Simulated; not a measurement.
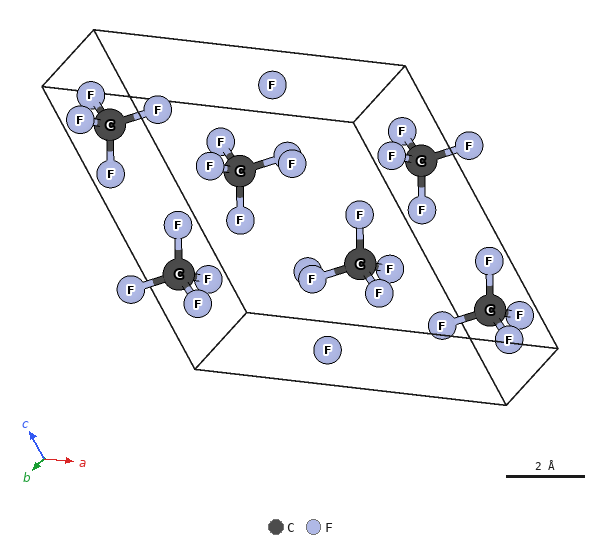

Fig. 1: The structure as given in the input (ball-and-stick view of the cell 2 times as large as that of the calculation, set on its symmetry axes, seen at an oblique angle; bonded neighbours outside the cell are drawn too). Near neighbours in the crystal (not all of them lie inside the picture): C has 4 F at 1.32 to 1.33 Å; F has 1 C at 1.32 to 1.33 Å.

## Field-gradient calculation, with input and output: CF₄

CF₄ (C2/c, 10 atoms in the cell), computed with DFT, r2SCAN, plane-wave PAW, default files, scalar-relativistic, no spin polarisation.

The structure derives from an entry of the Crystallography Open Database. It belongs to a series of runs on one base structure; here: functional r2SCAN. Figures and captions count atoms from 1; the log counts them from 0 in places.

### The input
```yaml
crystal:
  lattice:
    - [4.2175, -2.16, 0.0]
    - [4.2175, 2.16, 0.0]
    - [-4.1422935033, 0.0, 7.3108928957]
  atoms:
    - { symbol: C, position: [0.573, 0.427, 0.75] }
    - { symbol: C, position: [0.427, 0.573, 0.25] }
    - { symbol: F, position: [0.358, 0.564, 0.606] }
    - { symbol: F, position: [0.436, 0.642, 0.894] }
    - { symbol: F, position: [0.642, 0.436, 0.394] }
    - { symbol: F, position: [0.564, 0.358, 0.106] }
    - { symbol: F, position: [0.608, 0.108, 0.714] }
    - { symbol: F, position: [0.892, 0.392, 0.786] }
    - { symbol: F, position: [0.392, 0.892, 0.286] }
    - { symbol: F, position: [0.108, 0.608, 0.214] }
kpoints:
  mp_grid: { grid: [7, 7, 4] }
scf:
  occupations: { method: fermi_dirac, width: 0.01 }
hamiltonian:
  xc: r2scan
  pseudopotentials: { kind: paw }
output:
  forces: true
  stress: true
  populations: true
  efg: { contact_densities: true }
```

Run as:
```bash
dft run input.yaml --threads 1 --pin off --max-ram 3072MiB --backend cpu --events-out ev --progress --plain --runs-dir out
```

### The program's output
```
Engine: dft, aarch64-unknown-linux-gnu
Pseudopotentials: kind: paw
Pseudopotential: C, paw, valence charge 4, recommended cutoff 500 eV (meta_gga), C.paw
Pseudopotential: F, paw, valence charge 7, recommended cutoff 500 eV (meta_gga), F.paw
Functional definition: r2SCAN
  parameter k0 = 0.174
  parameter k1 = 0.065
  parameter a1 = 4.9479
  exchange = r2scan_x(k0 = k0, k1 = k1, a1 = a1)
  correlation = r2scan_c
Crystal: 10 atoms, lattice volume = 133.202 Å³
Basis set: ecut = 500 eV, 3371 PW (Γ), exchange–correlation on 144×144×256 points (64 copies of the dense FFT grid, shifted against one another)
Bands: 42, of which v1, the nominal top of the filled ones, is band 32 counted from 1 (31 counted from 0)
Symmetry: 4 space group operations
Space group: C2/c (ITA 15), of the structure as read, at distance tolerance 5.1e-5 Å
k-points: 60 of 196
Non-local potential: C, projectors of the file, l = 0: 2, l = 1: 2, l = 2: 1
Non-local potential: F, projectors of the file, l = 0: 2, l = 1: 2, l = 2: 1
PAW form: soft (Blöchl's): semilocal exchange-correlation on the pseudo side does not see the compensation charge
PAW frozen core: C, regenerated for the run's functional (the file was generated under x = pbe(κ = 0.804, μ = 0.2195149727645171), c = pbe(β = 0.06672455060314922))
PAW frozen core: F, regenerated for the run's functional (the file was generated under x = pbe(κ = 0.804, μ = 0.2195149727645171), c = pbe(β = 0.06672455060314922))
PAW one-centre angular grid: C, 302 points (default); XC on 239 of its mesh's 2573 points in the sphere
PAW one-centre angular grid: F, 302 points (default); XC on 160 Gauss nodes
Initial density: superposition of atomic densities (neutral atoms: chi_scale 0, normalization atom), corrected by the library's trained network
Initial wavefunctions: pseudopotential atomic-orbital guess
Functional: x = r2scan, c = r2scan; τ floored in thin density (d = 2e-4 eV/Å³)
SCF iter   1: F=—  HF=-6977.858348 eV  |F-HF|=—  |Δ(HF+E_count)|=         —  Δρ=1.32e-2  dr2=1.82e-1  dr2_τ=8.70e-1  ethr=1.77e-3  ⟨swp⟩=6.0  Hψ=10190  notcnv=0  defer=7
preconditioner: auto → Resta (q_TF=auto, 2.415 Å⁻¹)  ε∞=2.3  [insulator: Δε(μ)=10.066 eV  Ē_g=22.413 eV  σ=0.010 eV  W_gap=1.00  n_scr=30 (ndim 8)  ℏωp=25.7 eV  f_vac=0.316  D(μ)=0.00/eV (n_scr^D=0)  ε∞_Penn≈2.3]
SCF iter   2: F=—  HF=-6977.978652 eV  |F-HF|=—  |Δ(HF+E_count)|=   1.20e-1  Δρ=4.85e-3  dr2=1.04e-2  dr2_τ=6.05e-3  ethr=2.84e-4  ⟨swp⟩=3.0  Hψ=5615  notcnv=0  defer=124
SCF iter   3: F=—  HF=-6977.978945 eV  |F-HF|=—  |Δ(HF+E_count)|=   2.93e-4  Δρ=2.07e-3  dr2=2.53e-3  dr2_τ=3.97e-4  ethr=1.62e-5  ⟨swp⟩=2.4  Hψ=2926  notcnv=0  defer=124
SCF iter   4: F=—  HF=-6977.979289 eV  |F-HF|=—  |Δ(HF+E_count)|=   3.43e-4  Δρ=2.28e-4  dr2=5.96e-5  dr2_τ=7.57e-6  ethr=3.95e-6  ⟨swp⟩=3.0  Hψ=4673  notcnv=0  defer=124
SCF iter   5: F=—  HF=-6977.979482 eV  |F-HF|=—  |Δ(HF+E_count)|=   1.93e-4  Δρ=6.73e-5  dr2=4.14e-6  dr2_τ=7.13e-7  ethr=9.31e-8  ⟨swp⟩=2.1  Hψ=3918  notcnv=0  defer=124
SCF iter   6: F=—  HF=-6977.979489 eV  |F-HF|=—  |Δ(HF+E_count)|=   7.26e-6  Δρ=4.37e-5  dr2=1.36e-6  dr2_τ=1.46e-7  ethr=6.47e-9  ⟨swp⟩=2.0  Hψ=4143  notcnv=0  defer=124
SCF iter   7: F=-6977.979489 eV  HF=-6977.979489 eV  |F-HF|=1.29e-7  |Δ(HF+E_count)|=   2.56e-7  Δρ=7.69e-6  dr2=5.94e-8  dr2_τ=6.50e-9  ethr=1.56e-10  ⟨swp⟩=9.0  Hψ=11948  notcnv=0
SCF 1 converged in 7 iterations: F = -6977.979489 eV  dr2 = 5.94e-8
  greatest PAW one-centre occupation: 0.938 electrons in one spin orbital (limit 2), on the F atom at site 5 (counted from 0), in its partial waves of l = 0
SCF converged after 7 iterations
Free energy (F): -6977.979489 eV
Harris-Foulkes:  -6977.979489 eV  (|F-HF|=1.29e-7)
Internal energy: -6977.979489 eV  (E = F + TS)
E sigma→0 (E₀):  -6977.979489 eV
Fermi energy:    1.613131 eV
--- Per-component energies (eV) ---
  E_band       = -748.309984
  E_kinetic    = 1837.796339
  E_local      = -6611.304897  (includes V_loc(G=0)·N_el)
  E_nonlocal   = 631.696099
  E_hartree    = 2467.409026
  E_xc         = -719.475720
  E_vxc        = -1051.088654  (∫ρ·V_xc dr)
  E_paw        = -1825.267404  (= ΣΔE_a)
  E_vpaw       = -567.688460  (= ΣTr[D̂ρ^β])
  E_aug_tail   = 0.008234  (compensation charges beyond the density's cutoff)
  E_vtau       = 77.455275  (kinetic-family band-sum trace: ∫τ·v_τ [+ j·A + Jᵃ·Aᵃ] dr)
  E_ewald      = -2758.540485
  E_core_change = -0.300680  (= ΣΔE_core)
  E_smearing   = -0.000000  (= −TS)
  E_closure    = 0.000000  (closes the sum)
  Σ components = -6977.979489   (vs F -6977.979489, Δ=0.00e0)
--- Forces (eV/Å), atoms counted from 1 ---
  atom   1  C      0.00000000     0.17867598     0.00000000
  atom   2  C      0.00000000    -0.17867598     0.00000000
  atom   3  F     -0.44602439     0.16120315     0.52255052
  atom   4  F      0.44602439     0.16120315    -0.52255052
  atom   5  F      0.44602439    -0.16120315    -0.52255052
  atom   6  F     -0.44602439    -0.16120315     0.52255052
  atom   7  F     -0.01607028    -0.02287974    -0.01862534
  atom   8  F      0.01607028    -0.02287974     0.01862534
  atom   9  F      0.01607028     0.02287974     0.01862534
  atom  10  F     -0.01607028     0.02287974    -0.01862534
  max |Σ_I F_I| component: 1.11e-16 eV/Å
--- Stress (GPa, compression-positive) ---
        1.458267       0.000000      -1.252476
        0.000000       0.282402       0.000000
       -1.252447       0.000000       0.922157
  P = ⅓ Tr σ = 0.8876 GPa (8.876 kbar)
--- PAW observables at the nuclei: V_zz in 10²¹ V/m², potentials from the cell's mean, atoms counted from 1 ---
  atom   1  C  V_zz =    +0.022065   η = 0.4796   by run symmetry: allowed
            electrostatic potential = -399.297046 V   contact ρ = 863.450262 e/Å³
  atom   2  C  V_zz =    +0.022065   η = 0.4796   by run symmetry: allowed
            electrostatic potential = -399.297046 V   contact ρ = 863.450262 e/Å³
  atom   3  F  V_zz =   +28.379624   η = 0.0309   by run symmetry: allowed
            electrostatic potential = -730.363256 V   contact ρ = 3122.217121 e/Å³
  atom   4  F  V_zz =   +28.379624   η = 0.0309   by run symmetry: allowed
            electrostatic potential = -730.363256 V   contact ρ = 3122.217121 e/Å³
  atom   5  F  V_zz =   +28.379624   η = 0.0309   by run symmetry: allowed
            electrostatic potential = -730.363256 V   contact ρ = 3122.217121 e/Å³
  atom   6  F  V_zz =   +28.379624   η = 0.0309   by run symmetry: allowed
            electrostatic potential = -730.363256 V   contact ρ = 3122.217121 e/Å³
  atom   7  F  V_zz =   +28.067617   η = 0.0022   by run symmetry: allowed
            electrostatic potential = -730.259305 V   contact ρ = 3122.081505 e/Å³
  atom   8  F  V_zz =   +28.067617   η = 0.0022   by run symmetry: allowed
            electrostatic potential = -730.259305 V   contact ρ = 3122.081505 e/Å³
  atom   9  F  V_zz =   +28.067617   η = 0.0022   by run symmetry: allowed
            electrostatic potential = -730.259305 V   contact ρ = 3122.081505 e/Å³
  atom  10  F  V_zz =   +28.067617   η = 0.0022   by run symmetry: allowed
            electrostatic potential = -730.259305 V   contact ρ = 3122.081505 e/Å³
--- Band table (eV; the first three rows and the last of 60) ---
  k-point 0: bands = ["-29.5161", "-29.4002", "-26.5092", "-26.4112", "-26.3904", "-26.3870", "-26.3171", "-26.2467", "-12.2746", "-11.9739", "-9.5977", "-9.5014", "-9.4759", "-9.4459", "-9.3696", "-9.3176", "-6.0814", "-5.7679", "-5.7154", "-5.6666", "-5.4681", "-5.0029", "-4.7771", "-4.7731", "-4.7687", "-4.5788", "-4.0854", "-4.0740", "-4.0070", "-3.8741", "-3.7409", "-3.5037", "6.5990", "9.5318", "9.5862", "10.5686", "11.0928", "11.1624", "11.2473", "11.2532", "11.8545", "12.3382"]
  k-point 1: bands = ["-29.5000", "-29.4180", "-26.4843", "-26.4084", "-26.4015", "-26.3883", "-26.3129", "-26.2650", "-12.2300", "-12.0172", "-9.6143", "-9.5313", "-9.4627", "-9.4168", "-9.3586", "-9.3346", "-6.0517", "-5.8375", "-5.7570", "-5.6439", "-5.3692", "-4.9170", "-4.8434", "-4.7860", "-4.7347", "-4.6150", "-4.0761", "-4.0698", "-4.0270", "-3.9211", "-3.6988", "-3.5360", "6.8452", "8.4798", "10.5101", "10.6002", "10.9453", "11.2180", "11.2371", "11.2614", "11.9617", "12.2869"]
  k-point 2: bands = ["-29.4598", "-29.4598", "-26.4332", "-26.4332", "-26.3996", "-26.3996", "-26.2966", "-26.2966", "-12.1230", "-12.1230", "-9.5985", "-9.5985", "-9.4046", "-9.4046", "-9.3610", "-9.3610", "-5.9632", "-5.9632", "-5.7202", "-5.7202", "-5.0791", "-5.0791", "-4.8289", "-4.8289", "-4.6632", "-4.6632", "-4.0560", "-4.0560", "-4.0174", "-4.0174", "-3.6134", "-3.6134", "7.5201", "7.5201", "10.7068", "10.7068", "11.0732", "11.0732", "11.2668", "11.2668", "12.1583", "12.1583"]
  k-point 59: bands = ["-29.4235", "-29.4235", "-26.4701", "-26.4701", "-26.4300", "-26.4300", "-26.2967", "-26.2967", "-11.9957", "-11.9957", "-9.4778", "-9.4778", "-9.3850", "-9.3850", "-9.3200", "-9.3200", "-6.0103", "-6.0103", "-5.8935", "-5.8935", "-5.2954", "-5.2954", "-4.9104", "-4.9104", "-4.8319", "-4.8319", "-3.9547", "-3.9547", "-3.7990", "-3.7990", "-3.6612", "-3.6612", "9.1024", "9.1024", "10.2265", "10.2265", "10.6461", "10.6461", "10.7640", "10.7640", "11.9818", "11.9818"]
--- Löwdin populations: 10 sites ---
  site symbol       q [e]
     0      C      2.8195
     1      C      2.8195
     2      F      7.2241
     3      F      7.2241
     4      F      7.2241
     5      F      7.2241
     6      F      7.2281
     7      F      7.2281
     8      F      7.2281
     9      F      7.2281
  spilling = 0.008630 (of n_electrons = 64.000000)
```

### File populations.tsv
```
# site	symbol	l	j	q
# orbitals = lowdin
# n_electrons = 64.000000
# spilling = 0.008630
0	C	0_2S	-	0.758176
0	C	1_2P	-	2.061305
1	C	0_2S	-	0.758176
1	C	1_2P	-	2.061305
2	F	0_2S	-	1.836231
2	F	1_2P	-	5.387863
3	F	0_2S	-	1.836231
3	F	1_2P	-	5.387863
4	F	0_2S	-	1.836231
4	F	1_2P	-	5.387863
5	F	0_2S	-	1.836231
5	F	1_2P	-	5.387863
6	F	0_2S	-	1.835012
6	F	1_2P	-	5.393071
7	F	0_2S	-	1.835012
7	F	1_2P	-	5.393071
8	F	0_2S	-	1.835012
8	F	1_2P	-	5.393071
9	F	0_2S	-	1.835012
9	F	1_2P	-	5.393071
```

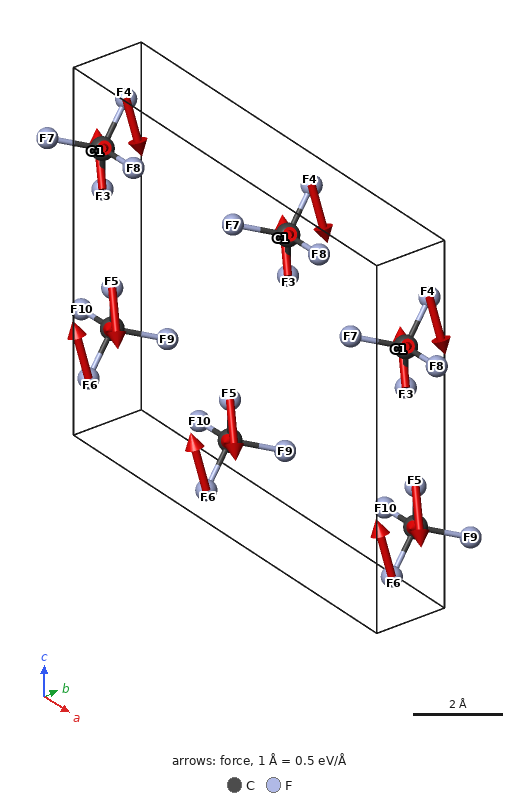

Fig. 2: Forces on the atoms as red arrows (ball-and-stick view of the cell 2 times as large as that of the calculation, set on its symmetry axes, seen slightly off an axis; atoms are numbered from 1 in the order of the input); the smallest are left out. The largest act on F3, F4, F5, F6 (0.71 eV/Å). The geometry is not a stationary point of this energy.

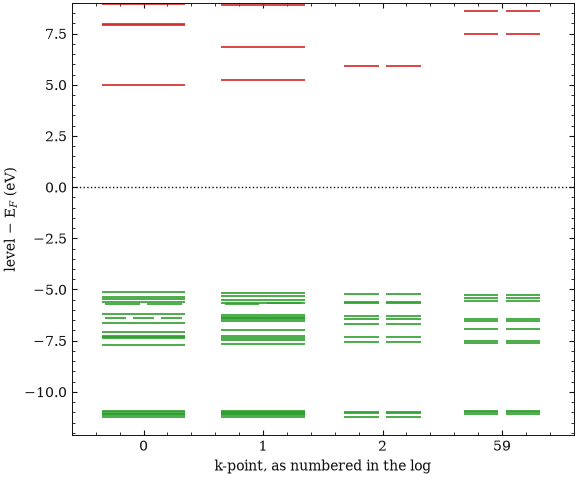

Fig. 3: Kohn–Sham levels near the Fermi level (dotted) at the few k-points that the log prints; levels within 0.02 eV of each other stand side by side. Among these points the highest filled and lowest empty levels are 10.10 eV apart; the gap on the full mesh, 9.99 eV, has an edge at a point that isn't printed.

### Summary

```tsv
quantity	value
outcome	converged
space group (tolerance 0.01 Å)	C2/c (15)
electrons treated	64
free energy	−6977.9795 eV
Fermi energy	1.613 eV
gap on the k-point mesh	9.99 eV
pressure	0.89 GPa
field gradient V_zz (10²¹ V/m²)	C 0.0221, C 0.0221, F 28.38, F 28.38, F 28.38, F 28.38, F 28.07, F 28.07 (the first 8 of 10 sites)
largest force (length of the vector)	0.706 eV/Å
hardware	1 thread of Arm Neoverse N1, 54 GiB of memory available, shared host
wall time	96 s
peak memory	0.88 GiB
```
